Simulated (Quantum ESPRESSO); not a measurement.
# Lattice vibrations of Ca along high-symmetry lines

Ca (space group Im3̄m, No. 229), a = 4.224 Å. Frequencies computed with LDA in Quantum ESPRESSO by density-functional perturbation theory on 4 × 4 × 4 wavevectors (a plane-wave cutoff of 1075 eV and 12 × 12 × 12 k-points), at the computed lattice constants. The density of states is smoothed a little.

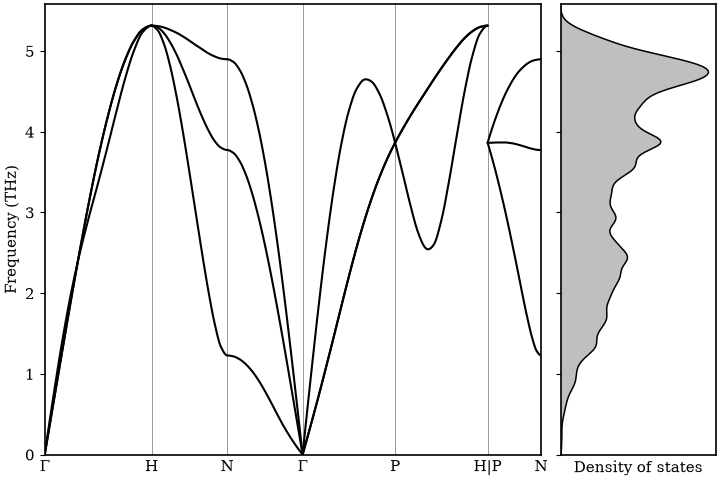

One atom in the primitive cell leaves just the three acoustic branches. The highest frequency on these lines is 5.32 THz, at H. Half of the modes lie below 3.72 THz, and the density of states is highest near 4.74 THz. The slopes of the acoustic branches next to Γ give speeds of sound towards H of 3.3 km/s for the two transverse waves and 3.8 km/s for the longitudinal one. Along Γ–P, for example, the two lowest branches coincide: they are the transverse acoustic pair, which reaches 3.86 THz at P. At 300 K the thermal energy kT corresponds to 6.25 THz; the harmonic heat capacity then reaches 97 % of the classical 3R per mole of atoms.

This is not the usual form of Ca, which has the space group Fm3̄m.

Wall times in the study that this comes from, which may hold more runs than are used here (LDA, Ca, 1 atom, k-mesh 12×12×12, cutoff 79 Ry), on shared hosts:

| program | run | q-mesh | hardware | wall time |
| --- | --- | --- | --- | --- |
| Quantum ESPRESSO's pw.x | SCF | – | 4 MPI ranks of Arm Neoverse V1 | 9 s |
| Quantum ESPRESSO's ph.x | phonons by linear response | 4×4×4 | 4 MPI ranks of Arm Neoverse V1 | 41 min |
| Quantum ESPRESSO's matdyn.x | phonon dispersion | 4×4×4 | 1 thread of Arm Neoverse V1 | 0.46 s |

Each time is that of one step. Some steps read the files of earlier runs, which need not all be listed here.

[This study's Quantum ESPRESSO runs used version 7.5.]
